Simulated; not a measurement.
# How the atoms sit in BiAu₂

BiAu₂ in the cubic space group Fd3̄m, a = 7.942 Å. Cell and atoms were relaxed with PBEsol.

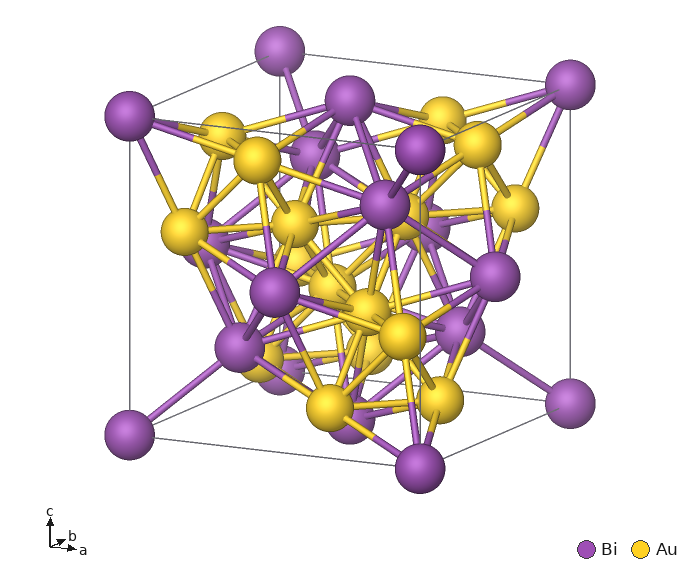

The frame is the conventional cell.

Each Bi has twelve Au and four Bi neighbours, twelve at 3.29 Å and four at 3.44 Å. Around each Au lie six Au, 2.81 Å away.

With 8 formula units in a cell of 500.9 Å³ the density is 15.99 g/cm³.

Measured cost: 26 s on 8 threads of Intel Xeon Platinum 8488C (Sapphire Rapids), shared host (cell relaxation, PBEsol, spin-orbit, BiAu2, 6 atoms, k-mesh 6×6×6, cutoff 420 eV).
